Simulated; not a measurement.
## Single-point calculation of BN

The run: single-point calculation of BN (P6₃mc, 4 atoms in the cell). Method and program: DFT, PBEsol, plane waves, PAW, no spin polarisation.

The structure derives from a Materials Project entry.

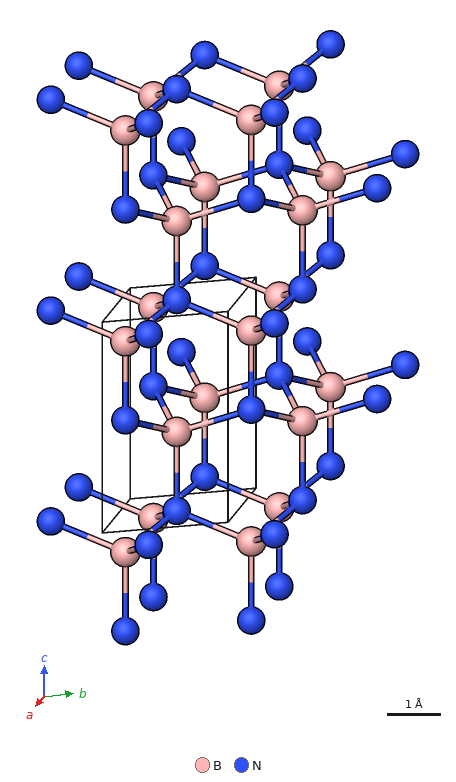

Figure 1. The structure (ball-and-stick view of the cell of the calculation, repeated 2 × 2 × 2, seen slightly off an axis; bonded neighbours outside the cell are drawn too). Near neighbours in the crystal (not all of them lie inside the picture): B has 4 N at 1.55 to 1.56 Å; N has 4 B at 1.55 to 1.56 Å.

Input:
```yaml
crystal:
  lattice:
    - [2.5260461568, 0.0, 0.0]
    - [-1.2630230784, 2.1876201429, 0.0]
    - [0.0, 0.0, 4.1791181324]
  atoms:
    - { symbol: B, position: [0.6666666667, 0.3333333333, 0.9996631398] }
    - { symbol: B, position: [0.3333333333, 0.6666666667, 0.4996631398] }
    - { symbol: "N", position: [0.6666666667, 0.3333333333, 0.6253368602] }
    - { symbol: "N", position: [0.3333333333, 0.6666666667, 0.1253368602] }
basis:
  ecutwfc: 420
  ecutrho_ratio: 12
kpoints:
  mp_grid: { grid: [12, 12, 6] }
hamiltonian:
  xc: pbesol
scf:
  occupations: { method: cold, width: 0.025 }
  convergence: { dr2_threshold: 1.0e-08 }
output:
  forces: true
  eigenvalues: true
  stress: true
```

Machine: 1 thread of Arm Neoverse V2, 24 GiB of memory available, shared host.

Launch command:
```bash
dft run input.yaml --threads 1 --pin off --max-ram 3072MiB --backend cpu --events-out ev --progress --plain --runs-dir out
```

The program's output:
```
Warning: output.stress: scf.convergence.dr2_threshold = 1e-8 eV is looser than the 4e-10 eV advised for a printed stress (1e-10 eV for each atom of the cell: 4). What an SCF threshold leaves in a stress goes as its square root, and in the free energy as the threshold itself, and one threshold admits the most on a small cell: of the crystals measured, under no hybrid functional and no lock of the moments, on runs that ended without the residual-converged pass, on stresses that held no estimate of that error, the worst erred by over 100 MPa in a component at 1e-7 eV an atom and by under 5 at 1e-10. Set scf.convergence.dr2_threshold to 4e-10 eV or tighter. The threshold is an SCF's pass mark: one that does not reach it within its budget of iterations ends unconverged, or closes short of it on a stop that the run arms, and scf.convergence.dr2_threshold's page says what that costs each kind of run
Engine: dft, aarch64-unknown-linux-gnu
Pseudopotentials: kind: paw
Pseudopotential: B, paw, valence charge 3, recommended cutoff 420 eV (normal), B.paw
Pseudopotential: N, paw, valence charge 5, recommended cutoff 420 eV (normal), N.paw
Functional definition: PBEsol
  exchange = pbesol_x
  correlation = pbesol_c
Crystal: 4 atoms, lattice volume = 23.094 Å³
Basis set: ecut = 420 eV, 451 PW (Γ), exchange–correlation on 60×60×100 points (8 copies of the dense FFT grid, shifted against one another)
Bands: 12, of which v1, the nominal top of the filled ones, is band 8 counted from 1 (7 counted from 0)
Symmetry: 12 space group operations
Space group: P63mc (ITA 186), of the structure as read, at distance tolerance 2.8e-5 Å
k-points: 76 of 864 (time reversal used)
Non-local potential: B, projectors of the file, l = 0: 2, l = 1: 2, l = 2: 1
Non-local potential: N, projectors of the file, l = 0: 2, l = 1: 2, l = 2: 1
PAW form: soft (Blöchl's): semilocal exchange-correlation on the pseudo side does not see the compensation charge
PAW frozen core: B, regenerated for the run's functional, and the local potential with it (the file was generated under x = pbe(κ = 0.804, μ = 0.2195149727645171), c = pbe(β = 0.06672455060314922))
PAW frozen core: N, regenerated for the run's functional, and the local potential with it (the file was generated under x = pbe(κ = 0.804, μ = 0.2195149727645171), c = pbe(β = 0.06672455060314922))
PAW one-centre angular grid: B, 110 points (default); XC on 64 Gauss nodes
PAW one-centre angular grid: N, 110 points (default); XC on 64 Gauss nodes
Initial density: superposition of atomic densities (neutral atoms: chi_scale 0, normalization atom), corrected by the library's trained network
Initial wavefunctions: pseudopotential atomic-orbital guess
Functional: x = pbesol(κ = 0.804, μ = 0.12345679012345678), c = pbesol(β = 0.046)
SCF iter   1: F=—  HF=-1067.604823 eV  |F-HF|=—  |Δ(HF+E_count)|=         —  Δρ=1.20e-2  dr2=2.50e-2  ethr=1.77e-3  ⟨swp⟩=5.4  Hψ=5058  notcnv=0
preconditioner: auto → none  [insulator: Δε(μ)=4.810 eV  Ē_g=17.773 eV  σ=0.025 eV  W_gap=1.00  n_scr=2 (ndim 8)  ℏωp=30.9 eV  f_vac=0.000  D(μ)=0.00/eV (n_scr^D=0)  ε∞_Penn≈4.0]
SCF iter   2: F=—  HF=-1067.596964 eV  |F-HF|=—  |Δ(HF+E_count)|=   7.86e-3  S|Δr|=    0.00e0  Δρ=3.23e-3  dr2=1.72e-3  ethr=1.56e-4  ⟨swp⟩=2.9  Hψ=2363  notcnv=0
SCF iter   3: F=—  HF=-1067.596475 eV  |F-HF|=—  |Δ(HF+E_count)|=   4.89e-4  S|Δr|=    0.00e0  Δρ=1.02e-3  dr2=1.44e-4  ethr=1.08e-5  ⟨swp⟩=2.3  Hψ=1545  notcnv=0
SCF iter   4: F=—  HF=-1067.596456 eV  |F-HF|=—  |Δ(HF+E_count)|=   1.86e-5  S|Δr|=    0.00e0  Δρ=1.31e-4  dr2=1.11e-6  ethr=9.02e-7  ⟨swp⟩=2.4  Hψ=1549  notcnv=0
SCF iter   5: F=—  HF=-1067.596456 eV  |F-HF|=—  |Δ(HF+E_count)|=   6.39e-7  S|Δr|=    0.00e0  Δρ=7.28e-6  dr2=5.33e-9  ethr=6.25e-11  ⟨swp⟩=3.3  Hψ=4005  notcnv=0
SCF iter   6: F=-1067.596456 eV  HF=-1067.596456 eV  |F-HF|=6.00e-11  |Δ(HF+E_count)|=   3.48e-9  S|Δr|=    0.00e0  Δρ=1.00e-6  dr2=9.15e-11  ethr=3.33e-11  ⟨swp⟩=1.9  Hψ=3120  notcnv=0
SCF 1 converged in 6 iterations: F = -1067.596456 eV  dr2 = 9.15e-11
  greatest PAW one-centre occupation: 0.787 electrons in one spin orbital (limit 2), on the N atom at site 3 (counted from 0), in its partial waves of l = 0
SCF converged after 6 iterations
Stability not checked: this state was not tested for a lower state beside it, because cold or Methfessel-Paxton smearing, or corrected tetrahedra, fill the levels in a way that the test cannot read (fill_not_monotonic; see scf.lower_state_search)
Free energy (F): -1067.596456 eV
Harris-Foulkes:  -1067.596456 eV  (|F-HF|=6.00e-11)
Internal energy: -1067.596456 eV  (E = F + TS)
E sigma→0 (E₀):  -1067.596456 eV
Fermi energy:    14.152998 eV
Step filling:    the computed levels leave a gap of 4.9243 eV = 197.0 smearing widths at the electron count; against every level under it full and every level over it empty, smearing changes F+E_penalty+E_count by +0.00e0 meV and its σ→0 estimate by +0.00e0 meV
--- Per-component energies (eV) ---
  E_band       = 55.886593
  E_kinetic    = 372.821468
  E_local      = -346.209888  (includes V_loc(G=0)·N_el)
  E_nonlocal   = 113.876074
  E_hartree    = 96.586762
  E_xc         = -186.088713
  E_vxc        = -232.348001  (∫ρ·V_xc dr)
  E_paw        = -397.366423  (= ΣΔE_a)
  E_vpaw       = -45.426495  (= ΣTr[D̂ρ^β])
  E_aug_tail   = -0.000000  (compensation charges beyond the density's cutoff)
  E_ewald      = -721.301355
  E_core_change = 0.085620  (= ΣΔE_core)
  E_smearing   = -0.000000  (= −TS)
  E_closure    = -0.000000  (closes the sum)
  Σ components = -1067.596456   (vs F -1067.596456, Δ=0.00e0)
--- Forces (eV/Å), atoms counted from 1 ---
  atom   1  B     -0.00000000    -0.00000000     0.00003903
  atom   2  B      0.00000000     0.00000000     0.00003903
  atom   3  N      0.00000000     0.00000000    -0.00003877
  atom   4  N     -0.00000000    -0.00000000    -0.00003877
  max |Σ_I F_I| component: 5.19e-7 eV/Å
--- Stress (GPa, compression-positive) ---
        6.991502      -0.000000      -0.000000
       -0.000000       6.991502       0.000000
       -0.000000       0.000000       6.991621
  P = ⅓ Tr σ = 6.9915 GPa (69.915 kbar)
--- Band table (eV; the first three rows and the last of 76) ---
  k-point 0: bands = ["-9.0297", "-4.7181", "0.4348", "9.4861", "9.4861", "11.3763", "11.6732", "11.6732", "20.0798", "20.0798", "20.3441", "21.4223"]
  k-point 1: bands = ["-8.8594", "-5.3224", "1.3393", "9.6069", "9.6069", "10.4626", "11.4910", "11.4910", "20.2828", "20.2828", "20.7036", "21.4078"]
  k-point 2: bands = ["-8.3547", "-6.4643", "3.3598", "8.3327", "9.9509", "9.9509", "11.0278", "11.0278", "20.8461", "20.8461", "21.1442", "21.3697"]
  k-point 75: bands = ["-3.3653", "-3.3653", "2.6462", "2.6462", "3.6493", "3.6493", "8.5426", "8.5426", "21.0905", "21.0905", "21.7608", "21.7608"]
```

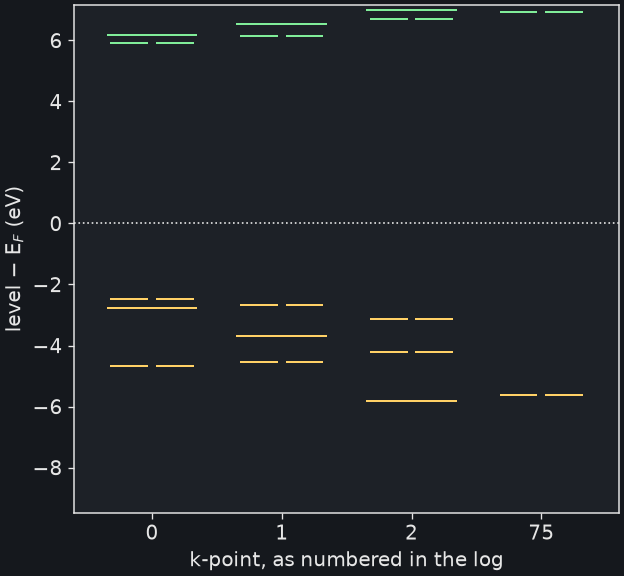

Figure 2. Kohn–Sham levels near the Fermi level (dotted) at the few k-points that the log prints; levels within 0.02 eV of each other stand side by side. Among these points the highest filled and lowest empty levels are 8.41 eV apart; the gap on the full mesh, 4.92 eV, has an edge at a point that isn't printed.

Results in brief:

| quantity | value |
| --- | --- |
| outcome | converged |
| space group (tolerance 0.01 Å) | P6₃mc (186) |
| electrons treated | 16 |
| free energy | −1067.5965 eV |
| Fermi energy | 14.153 eV |
| gap on the k-point mesh | 4.92 eV |
| pressure | 6.99 GPa |
| largest force (length of the vector) | under 0.001 eV/Å |
| wall time | 2.1 s |
| peak memory | 0.32 GiB |

Notes:

Settings chosen away from the usual ones: scf.convergence.dr2_threshold set to 1e-08; scf.occupations.method set to cold (from fixed); scf.occupations.width set to 0.025; basis.ecutrho_ratio set to 12. Warnings of the run: the SCF threshold is looser than advised for the printed stress. The cell is under a pressure of 7.0 GPa at this level, so it is not at its equilibrium volume.
